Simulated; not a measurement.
**Preparing ZnO (P6_3mc) as a host crystal**

Before any defect goes in: ZnO (P6_3mc) at rest, and how it screens a charge.

Main program and level: unnamed code; plane-wave PAW DFT, PBEsol; relaxation of the host's cell and atoms; PAW set soft_1, in the first sound run; inputs show where later runs differ.

### Step 1. Starting point

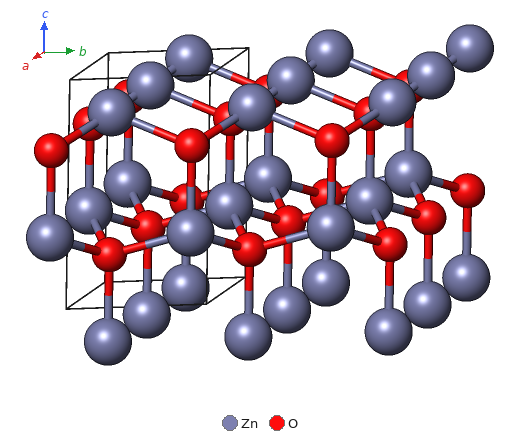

Start, viewed slightly off an axis; zinc blue, oxygen red. 3×3×1 cells are drawn. Some periodic images of atoms are drawn too.

### Step 2. Host cell relaxation

Cell and atoms are relaxed together, until forces and stress fall under their thresholds.

File cell/input.yaml:

```yaml
crystal:
  lattice:
    - [3.237351, 0.0, 0.0]
    - [-1.6186755, 2.8036282, 0.0]
    - [0.0, 0.0, 5.2220613]
  atoms:
    - { symbol: Zn, position: [0.66666667, 0.33333333, 0.5005917] }
    - { symbol: Zn, position: [0.33333333, 0.66666667, 0.0005917] }
    - { symbol: O, position: [0.66666667, 0.33333333, 0.8797183] }
    - { symbol: O, position: [0.33333333, 0.66666667, 0.3797183] }
basis:
  ecutwfc: 420
  xc_grid: 2
hamiltonian:
  xc: pbesol
  pseudopotentials: { kind: paw, paw: { folder: soft_1 }, xc_functional: pbe }
kpoints:
  mp_grid: { grid: [10, 10, 6] }
scf:
  occupations: { method: fixed }
  max_iter: 100
relax:
  f_tol: 0.005
  max_steps: 60
  cell: {}
output:
  forces: true
  stress: true
checkpoint:
  write: "../cell.run"
  compress: false
  write_wavefunctions: false
  write_every: 100000
```

Run with:

```sh
$ dft run input.yaml --threads 32 --pin off --max-ram 84787MiB --backend cuda --events-out ev --progress --plain --runs-dir out --max-vram 78GiB
```

Numbers of over 12 decimals in the logs are rounded to 6 here.

The log of the run:

```text
[... repeated set-up lines and file paths are left out, and long positions are rounded to six places ...]
Engine: dft, aarch64-unknown-linux-gnu
Pseudopotentials: kind: paw
Pseudopotential: Zn, paw, valence charge 12, recommended cutoff 420 eV (normal), soft_1/Zn.paw
Pseudopotential: O, paw, valence charge 6, recommended cutoff 420 eV (normal), soft_1/O.paw
Functional definition: PBEsol
  exchange = pbesol_x
  correlation = pbesol_c
[...]
Crystal: 4 atoms, lattice volume = 47.397 Å³
Basis set: ecut = 420 eV, 941 PW (Γ), exchange–correlation on 48×48×72 points (8 copies of the dense FFT grid, shifted against one another)
Bands: 22, of which v1, the nominal top of the filled ones, is band 18 counted from 1 (17 counted from 0)
Symmetry: 12 space group operations
Space group: P63mc (ITA 186), of the structure as read, at distance tolerance 3.6e-5 Å
k-points: 56 of 600 (time reversal used)
Non-local potential: Zn, projectors of the file, l = 0: 2, l = 1: 2, l = 2: 3, l = 3: 1
Non-local potential: O, projectors of the file, l = 0: 2, l = 1: 2, l = 2: 1
PAW form: soft (Blöchl's): semilocal exchange-correlation on the pseudo side does not see the compensation charge
PAW frozen core: Zn, regenerated for the run's functional, and the local potential with it (the file was generated under x = pbe(κ = 0.804, μ = 0.219515), c = pbe(β = 0.066725))
PAW frozen core: O, regenerated for the run's functional, and the local potential with it (the file was generated under x = pbe(κ = 0.804, μ = 0.219515), c = pbe(β = 0.066725))
PAW one-centre angular grid: Zn, 590 points (default); XC on 64 Gauss nodes
PAW one-centre angular grid: O, 110 points (default); XC on 64 Gauss nodes
Initial density: superposition of atomic densities (chi_scale 0.1, normalization cell, long waves kept (reshape's long-wave potential 0.00 eV rms))
Initial wavefunctions: pseudopotential atomic-orbital guess
[...]
Functional: x = pbesol(κ = 0.804, μ = 0.123457), c = pbesol(β = 0.046)
SCF iter   1: F=—  HF=-7685.187301 eV  |Δ(HF+E_count)|=         —  Δρ=1.10e-1  dr2=3.04e0  Hψ=5775
preconditioner: auto → Resta (q_TF=auto, 2.606 Å⁻¹)  ε∞=6.5  [insulator: Δε(μ)=1.062 eV  Ē_g=13.810 eV  n_scr=22 (ndim 8)  ℏωp=32.4 eV  f_vac=0.000  ε∞_Penn≈6.5]
SCF iter   2: F=—  HF=-7684.362238 eV  |Δ(HF+E_count)|=   8.25e-1  Δρ=2.22e-2  dr2=2.12e-1  Hψ=2792
[...]
SCF iter   9: F=-7684.261568 eV  HF=-7684.261568 eV  |Δ(HF+E_count)|=   1.45e-6  Δρ=1.15e-5  dr2=4.40e-8  Hψ=5575
SCF 1 converged in 9 iterations: F = -7684.261568 eV  dr2 = 4.40e-8
  greatest PAW one-centre occupation: 0.987 electrons in one spin orbital (limit 2), on the Zn atom at site 0 (counted from 0), in its partial waves of l = 2
relax step   1: F+E_penalty+E_count = -7684.26156833 eV  Δ(F+E_penalty+E_count) = +0.000e0 eV  max|allowed force component| = 5.034e-4 eV/Å  Δτ_max = 0.0000 Å  P = -0.749 GPa  Ω = 47.397 Å³  (9 SCF iters, dr2 threshold 1.00e-7 eV, accepted)
[... the SCF cycles and remarks between the steps are left out from here to the last step ...]
relax step   2: F+E_penalty+E_count = -7684.26237838 eV  Δ(F+E_penalty+E_count) = -8.100e-4 eV  max|allowed force component| = 2.642e-4 eV/Å  Δτ_max = 0.0001 Å  P = -0.363 GPa  Ω = 47.272 Å³  energy of the carried Pulay correction = +3.734e-4 eV  (4 SCF iters, dr2 threshold 4.00e-7 eV, accepted)
relax step   3: F+E_penalty+E_count = -7684.26286136 eV  Δ(F+E_penalty+E_count) = -4.830e-4 eV  max|allowed force component| = 1.287e-3 eV/Å  Δτ_max = 0.0002 Å  P = +0.005 GPa  Ω = 47.155 Å³  energy of the carried Pulay correction = +7.239e-4 eV  (4 SCF iters, dr2 threshold 3.65e-7 eV, accepted)
[...]
iter 1 solved again at ethr=2.52e-7 eV; its pass at ethr=3.10e-3 eV (dr2=9.09e-5 eV) is discarded
SCF iter   1: F=—  HF=-7684.261858 eV  |Δ(HF+E_count)|=         —  Δρ=7.26e-5  dr2=7.99e-7  Hψ=9282
[...]
SCF iter   2: F=—  HF=-7684.262004 eV  |Δ(HF+E_count)|=   1.46e-4  Δρ=4.08e-5  dr2=3.02e-7  Hψ=2111
SCF iter   3: F=—  HF=-7684.262004 eV  |Δ(HF+E_count)|=   3.93e-8  Δρ=8.96e-6  dr2=2.32e-8  Hψ=2178
SCF iter   4: F=—  HF=-7684.262004 eV  |Δ(HF+E_count)|=  7.86e-10  Δρ=2.43e-6  dr2=2.05e-9  Hψ=2186
SCF iter   5: F=—  HF=-7684.262004 eV  |Δ(HF+E_count)|=   4.09e-9  Δρ=9.74e-7  dr2=6.60e-10  Hψ=2075
SCF iter   6: F=-7684.262004 eV  HF=-7684.262004 eV  |Δ(HF+E_count)|=  3.57e-10  Δρ=4.04e-7  dr2=3.95e-11  Hψ=7059
SCF 4 converged in 6 iterations: F = -7684.262004 eV  dr2 = 3.95e-11
relax step   4: F+E_penalty+E_count = -7684.26200382 eV  Δ(F+E_penalty+E_count) = +8.575e-4 eV  max|allowed force component| = 1.254e-3 eV/Å  Δτ_max = 0.0000 Å  P = -0.013 GPa  Ω = 47.155 Å³  stress off target by 1.46e-2 GPa  SCF on the basis re-selected at this cell (its energy is not comparable with the rows above)  (6 SCF iters)
basis re-selected at this cell: Δ(F+E_penalty+E_count) = +8.575e-4 eV, ΔP = -0.018 GPa vs the last step (what re-selecting the basis moved, of the pressure what is left beyond the Pulay correction that the steps carried, after the strain that the cell walked [...]
SCF converged after 6 iterations
Free energy (F): -7684.262004 eV
Harris-Foulkes:  -7684.262004 eV  (|F-HF|=3.55e-11)
Internal energy: -7684.262004 eV  (E = F + TS)
E sigma→0 (E₀):  -7684.262004 eV
Fermi energy:    7.166978 eV
--- Per-component energies (eV) ---
  E_band       = 61.785192
  E_kinetic    = 629.655828
  E_local      = -4424.407293  (includes V_loc(G=0)·N_el)
  E_nonlocal   = 1757.797033
  E_hartree    = 1656.942077
  E_xc         = -295.311987
  E_vxc        = -282.146098  (∫ρ·V_xc dr)
  E_paw        = -4038.553199  (= ΣΔE_a)
  E_vpaw       = -932.999747  (= ΣTr[D̂ρ^β])
  E_aug_tail   = 0.001176  (compensation charges beyond the density's cutoff)
  E_ewald      = -2972.050927
  E_core_change = 1.665288  (= ΣΔE_core)
  E_smearing   = -0.000000  (= −TS)
  E_closure    = -0.000000  (closes the sum)
  Σ components = -7684.262004   (vs F -7684.262004, Δ=0.00e0)
--- Forces (eV/Å), atoms counted from 1 ---
  atom   1  Zn     0.00000000     0.00000000     0.00125354
  atom   2  Zn     0.00000000    -0.00000000     0.00125354
  atom   3  O      0.00000000    -0.00000000    -0.00125356
  atom   4  O      0.00000000     0.00000000    -0.00125356
  max |Σ_I F_I| component: 3.01e-8 eV/Å
--- Stress (GPa, compression-positive) ---
       -0.014620       0.000000      -0.000000
        0.000000      -0.014620       0.000000
       -0.000000       0.000000      -0.010000
  P = ⅓ Tr σ = -0.0131 GPa (-0.131 kbar)
--- Band table (eV; the first three rows and the last of 56) ---
  k-point 0: bands = ["-10.9529", "-10.1792", "1.3852", "1.3899", "1.3899", "1.4343", "1.5851", "1.5851", "2.6060", "2.6060", "2.8221", [... rest cut ...]
  k-point 1: bands = ["-10.9040", "-10.2341", "1.2838", "1.3798", "1.3969", "1.3969", "1.5652", "1.5652", "2.6258", "2.6258", "2.8138", [... rest cut ...]
--- Relaxed structure (3 steps of the walk, 3 accepted, 1 SCFs on fresh bases) ---
  F+E_penalty+E_count = -7684.26200382 eV   max|allowed force component| = 1.254e-3 eV/Å   (the final SCF, on the basis selected at the relaxed cell)
  cell:  # Å, volume = 47.1549 Å³
    - [3.231218, 0.0, 0]
    - [-1.615609, 2.798317, 0]
    - [0, 0, 5.215114]
  atoms:
    - { symbol: Zn, position: [0.666667, 0.333333, 0.500641] }
    - { symbol: Zn, position: [0.333333, 0.666667, 0.000641] }
    - { symbol: O, position: [0.666667, 0.333333, 0.879669] }
    - { symbol: O, position: [0.333333, 0.666667, 0.379669] }
```

Wall time 2.3 s (1 × NVIDIA GB200 with 32 threads of Arm Neoverse V2, shared host); peak memory 1 GiB.

Relaxation path:

| step | energy less that of the first step (eV) | largest force component (eV/Å) | pressure (GPa) | volume (Å³) |
| --- | --- | --- | --- | --- |
| 1 | 0.0000 | 0.0005 | -0.75 | 47.40 |
| 2 | -0.0008 | 0.0003 | -0.36 | 47.27 |
| 3 | -0.0013 | 0.0013 | 0.01 | 47.15 |
| 4* | -0.0004 | 0.0013 | -0.01 | 47.15 |

Relaxation steps marked * repeat the geometry before them on a plane-wave basis chosen anew for their cell, so energy and pressure can jump there.

Forces are held to the 12 operations that the run works with; a distortion that breaks them can't arise in this run.

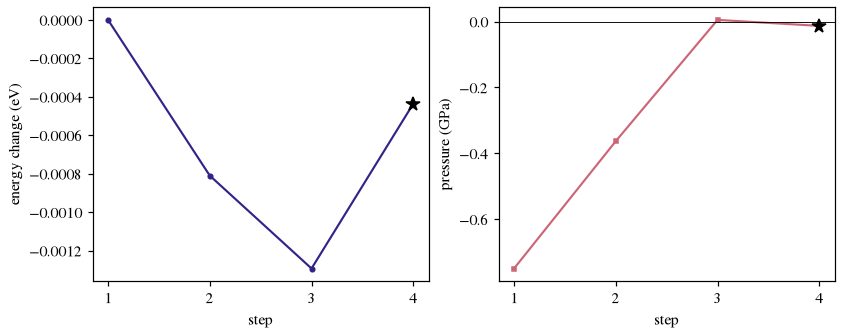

Energy and pressure along the relaxation. Stars mark steps on a basis chosen anew.

| conventional cell, symmetrised | before | after | change |
| --- | --- | --- | --- |
| a (Å) | 3.237 | 3.231 | -0.2 % |
| b (Å) | 3.237 | 3.231 | -0.2 % |
| c (Å) | 5.222 | 5.215 | -0.1 % |
| volume (Å³/atom) | 11.85 | 11.79 | -0.5 % |

The relaxed structure:

```xyz
4
Lattice="3.2312 0.0000 0.0000 -1.6156 2.7983 0.0000 0.0000 0.0000 5.2151" Properties=species:S:1:pos:R:3 pbc="T T T"
Zn    1.6156    0.9328    2.6109
Zn    0.0000    1.8656    0.0033
O     1.6156    0.9328    4.5876
O     0.0000    1.8656    1.9800
```

Numbers from this step:

```yaml
pressure: -0.01308 GPa
```

### Step 3. Dielectric tensors of the host

The response to a uniform electric field gives the electronic dielectric tensor.

This step: plane-wave PAW DFPT, PBEsol; dielectric tensors, Born charges and zone-centre modes of the host; PAW set soft_1.

File eps/input.yaml:

```yaml
crystal:
  lattice:
    - [3.2312179553, 0.0, 0.0]
    - [-1.6156089777, 2.7983168345, 0.0]
    - [0.0, 0.0, 5.2151142287]
  atoms:
    - { symbol: Zn, position: [0.6666666667, 0.3333333333, 0.5006413159] }
    - { symbol: Zn, position: [0.3333333333, 0.6666666667, 0.0006413159] }
    - { symbol: O, position: [0.6666666667, 0.3333333333, 0.8796686841] }
    - { symbol: O, position: [0.3333333333, 0.6666666667, 0.3796686841] }
basis:
  ecutwfc: 420
hamiltonian:
  xc: pbesol
  pseudopotentials: { kind: paw, paw: { folder: soft_1 }, xc_functional: pbe }
kpoints:
  mp_grid: { grid: [9, 9, 5] }
scf:
  occupations: { method: fixed }
  max_iter: 100
phonons:
  method: dfpt
  dielectric: true
  rigid_motions: translations
```

The log of the run:

```text
[...]
Crystal: 4 atoms, lattice volume = 47.155 Å³
Basis set: ecut = 420 eV, 941 PW (Γ), exchange–correlation on 48×48×72 points (8 copies of the dense FFT grid, shifted against one another)
Bands: 22, of which v1, the nominal top of the filled ones, is band 18 counted from 1 (17 counted from 0)
Symmetry: 12 space group operations
k-points: 115 of 405 (irreducible under 2 space group operations, time reversal used)
[...]
SCF iter   1: F=—  HF=-7685.184058 eV  |Δ(HF+E_count)|=         —  Δρ=1.10e-1  dr2=3.03e0  Hψ=11941
[...]
SCF iter   2: F=—  HF=-7684.362645 eV  |Δ(HF+E_count)|=   8.21e-1  Δρ=2.22e-2  dr2=2.12e-1  Hψ=5758
[...]
SCF iter  11: F=-7684.262011 eV  HF=-7684.262011 eV  |Δ(HF+E_count)|=  2.73e-10  Δρ=2.58e-7  dr2=2.52e-11  Hψ=15945
SCF 1 converged in 11 iterations: F = -7684.262011 eV  dr2 = 2.52e-11
[...]
the response reads at least the filled bands of the reference SCF and the lowest empty band at each k-point, and that SCF's band table does not vouch for those bands. The notice of the band table in this run's record says why
[...]
NSCF: frozen V_eff on 1 k-points
[...]
NSCF: frozen V_eff on 36 k-points, pencils in batches of 32, up to order 88
[...]
DFPT response loops at q = (0, 0, 0) (fractional): preconditioner auto → Resta (q_TF=auto, 2.608 Å⁻¹)  ε∞=9.3 (no band partly filled); β = 1.00, the filter's whole step (`scf.mixing.beta` (0.50) is not read by the response loops at its default; [...]
[...]
DFPT response loops at Γ: preconditioner auto → Resta (q_TF=auto, 2.608 Å⁻¹)  ε∞=9.3 (no band partly filled); β = 1.00, the filter's whole step (`scf.mixing.beta` (0.50) is not read by the response loops at its default; [...]
── the response to a field inside a basis, on 14×14×8 k-points: an SCF that follows is theirs, and a resumed run solves both again ──
[...]
Bands: 19, of which v1, the nominal top of the filled ones, is band 18 counted from 1 (17 counted from 0)
k-points: 224
[...]
Eigensolver: Dense (224 Hₖ)
SCF iter   1: F=—  HF=-7684.261116 eV  |Δ(HF+E_count)|=         —  Δρ=4.03e-4  dr2=1.51e-5
[...]
SCF iter   4: F=-7684.261115 eV  HF=-7684.261115 eV  |Δ(HF+E_count)|=   1.27e-6  Δρ=1.95e-5  dr2=8.32e-8
SCF 1 converged in 4 iterations: F = -7684.261115 eV  dr2 = 8.32e-8
[...]
WARN: field response: ε∞ stands inside a basis, on 14×14×8 points; [...]
SCF converged after 11 iterations
Free energy (F): -7684.262011 eV
[...]
Internal energy: -7684.262011 eV  (E = F + TS)
E sigma→0 (E₀):  -7684.262011 eV
Fermi energy:    7.167200 eV
[...]
--- Band table (eV; the first three rows and the last of 115) ---
[...]
--- Phonons (Γ-DFPT): 4 representative perturbations + reference (Σ response iterations 24) ---
  k mesh reduced under 2 symmetry operations, with k and −k counted as one. Each operation leaves every solved perturbation unchanged. A smaller set is not considered because the run solves the response to a homogeneous field
  ASR residual: 2.043e-4 → 0.000e0 eV/Å²; symmetrization residual: 2.177e-9 eV/Å²
  ASR residual per site (eV/Å²): 8.74e-5 8.74e-5 2.04e-4 2.04e-4
  Γ frequencies (cm⁻¹): 0.00 0.00 0.00 88.48 88.48 251.30 368.54 388.52 388.52 420.23 420.23 530.01
  ε∞ (high-frequency dielectric tensor):
        5.298570     0.000000     0.000000
        0.000000     5.298570     0.000000
        0.000000     0.000000     5.341979
  ε⁰ (static dielectric tensor: ions relaxed, cell fixed):
       10.073363     0.000000     0.000000
        0.000000    10.073363    -0.000000
        0.000000    -0.000000    10.928980
  ε⁰ − ε∞ (ionic part):
        4.774793     0.000000     0.000000
        0.000000     4.774793    -0.000000
        0.000000    -0.000000     5.587001
  softest optical mode at Γ: 88.48 cm⁻¹; the repairs (sum rule, projections) moved no ω² at Γ by more than (1.86 cm⁻¹)²
  Born effective charges Z* (e; rows j = field, columns β = displacement):
    site 0:
         2.10687    0.00000    0.00000
         0.00000    2.10687    0.00000
         0.00000    0.00000    2.16185
    site 1:
         2.10687    0.00000   -0.00000
         0.00000    2.10687    0.00000
         0.00000    0.00000    2.16185
    site 2:
        -2.10687   -0.00000   -0.00000
        -0.00000   -2.10687   -0.00000
        -0.00000   -0.00000   -2.16185
    site 3:
        -2.10687   -0.00000   -0.00000
        -0.00000   -2.10687   -0.00000
        -0.00000   -0.00000   -2.16185
  Z* charge neutrality: 1.250e-3 e pre-enforcement
  solved inside a basis spanned on kpoints, on 14×14×8 k-points transformed towards the longest dipole: ε∞ is read to err by 1.7e-2, Z* by 1.3e-2 e (field_mesh: kpoints solves on kpoints); Z* is corrected for what the basis lacks
  optical modes at Γ without the LO–TO term, one row a degenerate level:
      ω (cm⁻¹)  modes    IR ((D/Å)²/amu)
         88.48      2             0.0000
        251.30      1             0.0000
        368.54      1            16.7771
        388.52      2            31.8692
        420.23      2             0.0000
        530.01      1             0.0000
  optical modes at Γ + LO–TO along q̂ = [1.0000, 0.0000, 0.0000]:
      ω (cm⁻¹)  modes    IR ((D/Å)²/amu)
         88.48      2             0.0000
        251.30      1             0.0000
        368.54      1            16.7771
        388.52      1            15.9346
        420.23      2             0.0000
        530.01      1             0.0000
        535.70      1            15.9346
  optical modes at Γ + LO–TO along q̂ = [0.0000, 1.0000, 0.0000]:
      ω (cm⁻¹)  modes    IR ((D/Å)²/amu)
         88.48      2             0.0000
        251.30      1             0.0000
        368.54      1            16.7771
        388.52      1            15.9346
        420.23      2             0.0000
        530.01      1             0.0000
        535.70      1            15.9346
  optical modes at Γ + LO–TO along q̂ = [0.0000, 0.0000, 1.0000]:
      ω (cm⁻¹)  modes    IR ((D/Å)²/amu)
         88.48      2             0.0000
        251.30      1             0.0000
        388.52      2            31.8692
        420.23      2             0.0000
        527.14      1            16.7771
        530.01      1             0.0000
```

The job ended after 14 s (1 × NVIDIA GB200 with 32 threads; peak memory 2.3 GiB).

Electronic dielectric tensor:

```
5.30 0.00 0.00
0.00 5.30 0.00
0.00 0.00 5.34
```

Static dielectric tensor:

```
10.07  0.00  0.00
 0.00 10.07  0.00
 0.00  0.00 10.93
```

The principal values of the electronic dielectric tensor are 5.30, 5.30 and 5.34. The principal values of the static dielectric tensor are 10.07, 10.07 and 10.93.

(Part 1 of 3 ends here.)

[Logs are printed without paths, hosts, clocks, repeated set-up lines and the standing remarks that a program may print on its own settings, such as how far it seeks lower states.]

[Hosts, paths, dates, database ids (printed as entryN), source tags and the programs' standing remarks are cut or masked in the printed files.]

[Runs of the host that timed out are not shown.]

[For some hosts the program warned that the k-mesh of the response run may be too coarse for force constants and the static dielectric constant; such warnings are not always shown.]
